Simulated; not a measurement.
# Single-point calculation of TmBi

The run: single-point calculation of TmBi (Fm-3m, 2 atoms in the cell). Method and program: DFT, PBE, PAW with the program's default frozen-core files, scalar-relativistic, no spin polarisation.

The structure derives from a Materials Project entry. Its volume is 1.05 times that of the source entry. It belongs to a series of runs on one base structure; here: volume scaled by 1.05, no spin polarisation, PAW files. Figures and captions count atoms from 1; the log counts them from 0 in places.

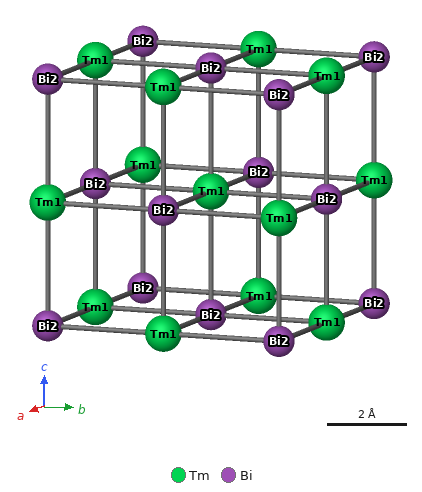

**Figure 1.** The structure (ball-and-stick view of the cell 4 times as large as that of the calculation, set on its symmetry axes, seen slightly off an axis; atoms are numbered from 1 in the order of the input). An atom can appear more than once, as a periodic image.

### Results in brief

```tsv
quantity	value
outcome	converged
space group (tolerance 0.01 Å)	Fm-3m (225)
electrons treated	38
free energy	−25309.2158 eV
Fermi energy	10.638 eV
pressure	0.97 GPa
largest force (length of the vector)	under 0.001 eV/Å
hardware	1 thread of Intel Xeon (Sapphire Rapids), 64 GiB of memory available, shared host
wall time	5.5 s
peak memory	0.44 GiB
```

### Notes

The f shell of Tm is treated without spin polarisation, U or localised f states, so volume, moduli and energies can differ much from those of the real material. Spin–orbit coupling is left out, which matters for Bi.

### Input
```yaml
crystal:
  lattice:
    - [0.0, 3.1711992972, 3.1711992972]
    - [3.1711992972, 0.0, 3.1711992972]
    - [3.1711992972, 3.1711992972, 0.0]
  atoms:
    - { symbol: Tm, position: [0.5, 0.5, 0.5] }
    - { symbol: Bi, position: [0.0, 0.0, 0.0] }
kpoints:
  mp_grid: { grid: [11, 11, 11] }
scf:
  occupations: { method: fermi_dirac, width: 0.05 }
hamiltonian:
  xc: pbe
  pseudopotentials: { kind: paw }
output:
  forces: true
  stress: true
  eigenvalues: true
  write_density: true
  write_potential: true
  elf: true
  volumetric_format: npy
```

Run as:
```bash
dft run input.yaml --threads 1 --pin off --max-ram 3072MiB --backend cpu --events-out ev --progress --plain --runs-dir out
```

### Log
```
Engine: dft, x86_64-unknown-linux-gnu
Pseudopotentials: kind: paw
Pseudopotential: Tm, paw, valence charge 23, recommended cutoff 420 eV (normal), Tm.paw
Pseudopotential: Bi, paw, valence charge 15, recommended cutoff 420 eV (normal), Bi.paw
Functional definition: PBE
  parameter kappa = 0.804
  parameter beta = 0.06672455060314922
  exchange = pbe_x(kappa = kappa, mu = beta*pi^2/3)
  correlation = pbe_c(beta = beta)
Crystal: 2 atoms, lattice volume = 63.782 Å³
Basis set: ecut = 420 eV, 1243 PW (Γ), exchange–correlation on 60×60×60 points (8 copies of the dense FFT grid, shifted against one another)
Bands: 23, of which v1, the nominal top of the filled ones, is band 19 counted from 1 (18 counted from 0)
Symmetry: 48 space group operations
Space group: Fm-3m (ITA 225), of the structure as read, at distance tolerance 4.0e-5 Å
k-points: 56 of 1331
Non-local potential: Tm, projectors of the file, l = 0: 3, l = 1: 2, l = 2: 2, l = 3: 3
Non-local potential: Bi, projectors of the file, l = 0: 2, l = 1: 2, l = 2: 2, l = 3: 2
PAW form: soft (Blöchl's): semilocal exchange-correlation on the pseudo side does not see the compensation charge
PAW one-centre angular grid: Tm, 590 points (default); XC on 64 Gauss nodes
PAW one-centre angular grid: Bi, 590 points (default); XC on 64 Gauss nodes
Initial density: superposition of atomic densities (neutral atoms: chi_scale 0, normalization atom), corrected by the library's trained network
Initial wavefunctions: pseudopotential atomic-orbital guess
Functional: x = pbe(κ = 0.804, μ = 0.2195149727645171), c = pbe(β = 0.06672455060314922)
SCF iter   1: F=—  HF=-25309.220540 eV  |F-HF|=—  |Δ(HF+E_count)|=         —  Δρ=4.55e-3  dr2=1.23e-2  ethr=1.77e-3  ⟨swp⟩=5.6  Hψ=5687  notcnv=0
preconditioner: auto → Kerker (q_TF=auto, 2.503 Å⁻¹)  [metal: Δε(μ)=0.002 eV  Ē_g=13.498 eV  σ=0.050 eV  W_gap=0.01  n_scr=14 (ndim 8)  ℏωp=27.9 eV  f_vac=0.000  D(μ)=15.41/eV (n_scr^D=330)]
SCF iter   2: F=—  HF=-25309.216118 eV  |F-HF|=—  |Δ(HF+E_count)|=   4.42e-3  Δρ=3.40e-3  dr2=7.02e-3  ethr=3.24e-5  ⟨swp⟩=2.0  Hψ=2822  notcnv=0
SCF iter   3: F=—  HF=-25309.215692 eV  |F-HF|=—  |Δ(HF+E_count)|=   4.27e-4  Δρ=1.44e-3  dr2=1.10e-3  ethr=1.85e-5  ⟨swp⟩=1.0  Hψ=1306  notcnv=0  defer=2
SCF iter   4: F=—  HF=-25309.215783 eV  |F-HF|=—  |Δ(HF+E_count)|=   9.15e-5  Δρ=5.36e-4  dr2=1.66e-4  ethr=2.89e-6  ⟨swp⟩=1.9  Hψ=1511  notcnv=0  defer=2
SCF iter   5: F=—  HF=-25309.215778 eV  |F-HF|=—  |Δ(HF+E_count)|=   5.32e-6  Δρ=3.16e-4  dr2=7.70e-5  ethr=4.38e-7  ⟨swp⟩=2.1  Hψ=1966  notcnv=0  defer=2
SCF iter   6: F=—  HF=-25309.215770 eV  |F-HF|=—  |Δ(HF+E_count)|=   7.31e-6  Δρ=1.47e-4  dr2=2.01e-5  ethr=2.03e-7  ⟨swp⟩=2.0  Hψ=1729  notcnv=0  defer=2
SCF iter   7: F=—  HF=-25309.215772 eV  |F-HF|=—  |Δ(HF+E_count)|=   1.38e-6  Δρ=5.49e-5  dr2=2.48e-6  ethr=5.29e-8  ⟨swp⟩=2.5  Hψ=2142  notcnv=0  defer=2
SCF iter   8: F=—  HF=-25309.215772 eV  |F-HF|=—  |Δ(HF+E_count)|=   1.11e-7  Δρ=2.39e-5  dr2=2.54e-7  ethr=6.54e-9  ⟨swp⟩=2.3  Hψ=2133  notcnv=0  defer=2
SCF iter   9: F=-25309.215772 eV  HF=-25309.215772 eV  |F-HF|=6.29e-8  |Δ(HF+E_count)|=   2.45e-8  Δρ=8.07e-6  dr2=2.97e-8  ethr=2.63e-10  ⟨swp⟩=12.5  Hψ=13075  notcnv=0
SCF 1 converged in 9 iterations: F = -25309.215772 eV  dr2 = 2.97e-8
  Residual-converged pass: ⟨swp⟩=1.0  Hψ=1513  notcnv=0  max |occ|·‖R‖ = 7.0e-9 eV (tolerance 1.0e-8 eV)  dr2=2.97e-8  dr2_onsite=4.09e-8  max |Δocc| = 2.5e-10
  greatest PAW one-centre occupation: 0.997 electrons in one spin orbital (limit 2), on the Tm atom at site 0 (counted from 0), in its partial waves of l = 0
```

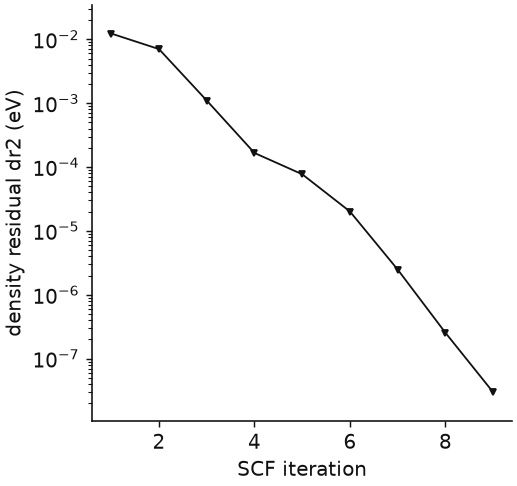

**Figure 2.** Convergence of the self-consistent field: density residual dr2 against the SCF iteration. The residual falls at every step.

```
SCF converged after 9 iterations
Free energy (F): -25309.215772 eV
Harris-Foulkes:  -25309.215772 eV  (|F-HF|=6.29e-8)
Internal energy: -25309.075142 eV  (E = F + TS)
E sigma→0 (E₀):  -25309.145457 eV
Entropy (-TS):   -0.140630 eV (-70.315 meV/atom)
Fermi energy:    10.638195 eV
--- Per-component energies (eV) ---
  E_band       = -78.458437
  E_kinetic    = 657.418718
  E_local      = -7878.587066  (includes V_loc(G=0)·N_el)
  E_nonlocal   = 2051.979530
  E_hartree    = 3185.018519
  E_xc         = -317.488082
  E_vxc        = -340.102869  (∫ρ·V_xc dr)
  E_paw        = -18229.516313  (= ΣΔE_a)
  E_vpaw       = -939.184930  (= ΣTr[D̂ρ^β])
  E_aug_tail   = -0.000465  (compensation charges beyond the density's cutoff)
  E_ewald      = -4777.899981
  E_smearing   = -0.140630  (= −TS)
  E_closure    = -0.000000  (closes the sum)
  Σ components = -25309.215772   (vs F -25309.215772, Δ=0.00e0)
--- Forces (eV/Å), atoms counted from 1 ---
  atom   1  Tm     0.00000000    -0.00000000    -0.00000000
  atom   2  Bi    -0.00000000     0.00000000    -0.00000000
  max |Σ_I F_I| component: 1.08e-28 eV/Å
--- Stress (GPa, compression-positive) ---
        0.974335       0.000000      -0.000000
        0.000000       0.974335       0.000000
        0.000000       0.000000       0.974335
  P = ⅓ Tr σ = 0.9743 GPa (9.743 kbar)
--- Band table (eV; the first three rows and the last of 56) ---
  k-point 0: bands = ["-38.9222", "-12.2556", "-12.2556", "-12.2556", "-10.9942", "-10.9942", "-10.9473", "-10.9473", "-10.9473", "-0.0663", "10.2442", "10.2442", "10.2442", "10.4680", "10.4921", "10.4921", "10.4921", "12.2872", "12.2872", "12.2872", "13.2665", "13.2665", "13.2665"]
  k-point 1: bands = ["-38.9221", "-12.2621", "-12.2620", "-12.2620", "-10.9868", "-10.9868", "-10.9464", "-10.9464", "-10.9462", "0.0029", "10.1324", "10.2380", "10.2380", "10.4694", "10.4886", "10.4886", "10.4923", "11.3208", "11.8834", "11.8834", "13.2727", "13.4377", "13.4377"]
  k-point 2: bands = ["-38.9218", "-12.2794", "-12.2791", "-12.2791", "-10.9676", "-10.9676", "-10.9439", "-10.9439", "-10.9434", "0.1981", "9.4533", "10.2135", "10.2135", "10.4720", "10.4799", "10.4799", "10.4927", "10.6459", "11.2628", "11.2628", "13.2862", "13.7471", "13.7471"]
  k-point 55: bands = ["-38.9206", "-12.3271", "-12.2981", "-12.2975", "-10.9891", "-10.9407", "-10.9379", "-10.9315", "-10.9313", "0.9696", "8.6520", "8.8350", "9.3509", "10.4376", "10.4407", "10.4582", "10.4612", "10.4675", "10.5157", "10.5479", "13.8787", "14.6619", "14.6995"]
```

### File rho_z.tsv
```
# z_ang	rho[e/angstrom^3]
# format = dft-planar-average/11
# lattice	0.000000000	3.171199297	3.171199297
# lattice	3.171199297	0.000000000	3.171199297
# lattice	3.171199297	3.171199297	0.000000000
# sites	2
# site	69	3.171199297	3.171199297	3.171199297
# site	83	0.000000000	0.000000000	0.000000000
0.000000	7.069953e-1
0.149492	6.858373e-1
0.298984	6.270288e-1
0.448475	5.408273e-1
0.597967	4.409845e-1
0.747459	3.441794e-1
0.896951	2.686338e-1
1.046442	2.295863e-1
1.195934	2.299356e-1
1.345426	2.674204e-1
1.494918	3.497973e-1
1.644409	4.984009e-1
1.793901	7.450518e-1
1.943393	1.096607e0
2.092885	1.453390e0
2.242377	1.610923e0
2.391868	1.453390e0
2.541360	1.096607e0
2.690852	7.450518e-1
2.840344	4.984009e-1
2.989835	3.497973e-1
3.139327	2.674204e-1
3.288819	2.299356e-1
3.438311	2.295863e-1
3.587802	2.686338e-1
3.737294	3.441794e-1
3.886786	4.409845e-1
4.036278	5.408273e-1
4.185770	6.270288e-1
4.335261	6.858373e-1
```

### File v_z.tsv
```
# z_ang	v_es[eV]	v_tot[eV]
# format = dft-planar-average/11
# xc	pbe
# density_cutoff_ev	1680
# datasets	Tm=:simpson_from_first_knot:soft	Bi=:simpson_from_first_knot:soft
# lattice	0.000000000	3.171199297	3.171199297
# lattice	3.171199297	0.000000000	3.171199297
# lattice	3.171199297	3.171199297	0.000000000
# sites	2
# site	69	3.171199297	3.171199297	3.171199297
# site	83	0.000000000	0.000000000	0.000000000
0.000000	1.165973e0	-9.185759e0
0.149492	1.414624e0	-8.891841e0
0.298984	2.156496e0	-8.017444e0
0.448475	3.346466e0	-6.619401e0
0.597967	4.845786e0	-4.869269e0
0.747459	6.402631e0	-3.050902e0
0.896951	7.670335e0	-1.537768e0
1.046442	8.308209e0	-7.352780e-1
1.195934	8.221561e0	-7.884368e-1
1.345426	7.557453e0	-1.533526e0
1.494918	6.519646e0	-2.727217e0
1.644409	5.313090e0	-4.117138e0
1.793901	4.127820e0	-5.464203e0
1.943393	3.137518e0	-6.570178e0
2.092885	2.482642e0	-7.289725e0
2.242377	2.254225e0	-7.537697e0
2.391868	2.482642e0	-7.289725e0
2.541360	3.137518e0	-6.570178e0
2.690852	4.127820e0	-5.464203e0
2.840344	5.313090e0	-4.117138e0
2.989835	6.519646e0	-2.727217e0
3.139327	7.557453e0	-1.533526e0
3.288819	8.221561e0	-7.884368e-1
3.438311	8.308209e0	-7.352780e-1
3.587802	7.670335e0	-1.537768e0
3.737294	6.402631e0	-3.050902e0
3.886786	4.845786e0	-4.869269e0
4.036278	3.346466e0	-6.619401e0
4.185770	2.156496e0	-8.017444e0
4.335261	1.414624e0	-8.891841e0
```

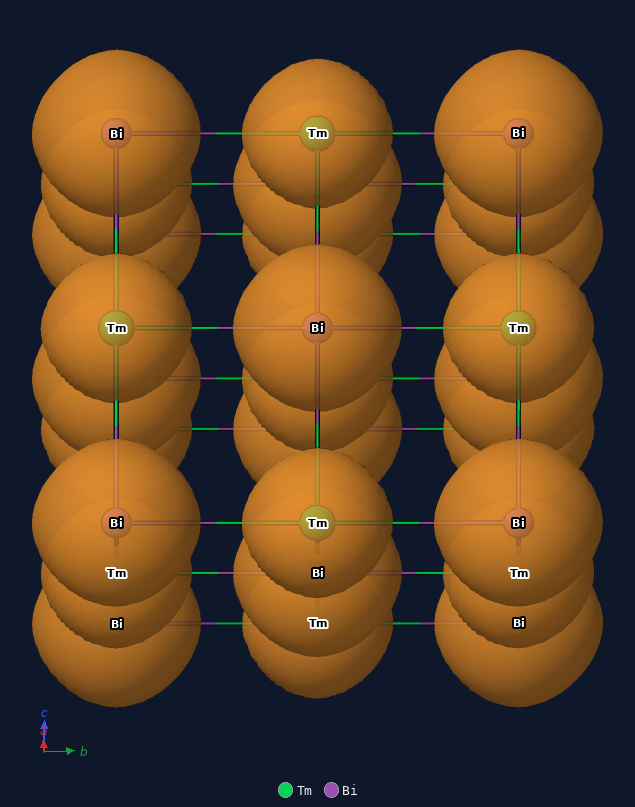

**Figure 3.** Isosurface of the valence pseudo-density at 0.3 e/Å³ (orange), seen at an oblique angle. Sticks mark near contacts. The outline is the cell set on symmetry axes. At this value the density breaks into separate islands; it holds about 85 % of the electrons treated as valence (semicore included). It is pinched off along the Tm–Bi (3.17 Å) contacts. On the grid the lowest density along these lines, outside the cores, is 0.19 e/Å³ (Tm–Bi, 3.17 Å). The fields are those of the smooth PAW valence density.

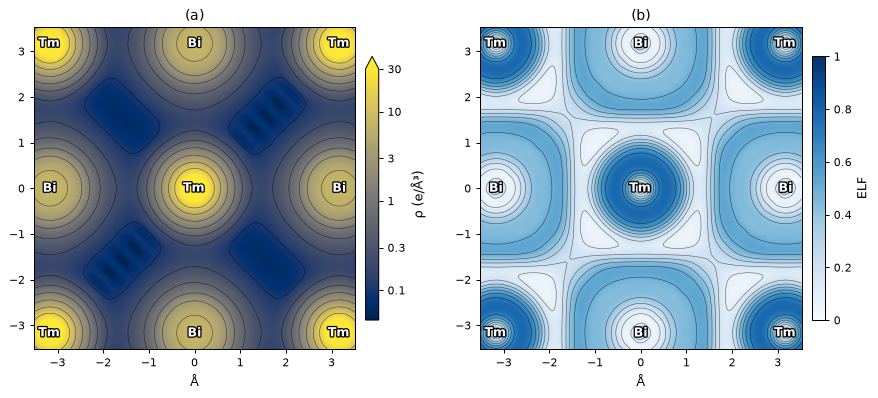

**Figure 4.** (a) valence electron density; (b) ELF on the (001) plane of the conventional cell. Tm–Bi (3.17 Å): the density is about 0.2 e/Å³ at the midpoint; the ELF peaks at about 0.55 in the valence shell of Bi, 1.3 Å from its nucleus, and drops to about 0.15 between the two atoms (no localised pair between them). Away from the nuclei the density in this plane falls to 0.05 e/Å³ at its lowest. The strong features right at Tm lie inside the PAW spheres (semicore, d or f shells) and say nothing about bonding.
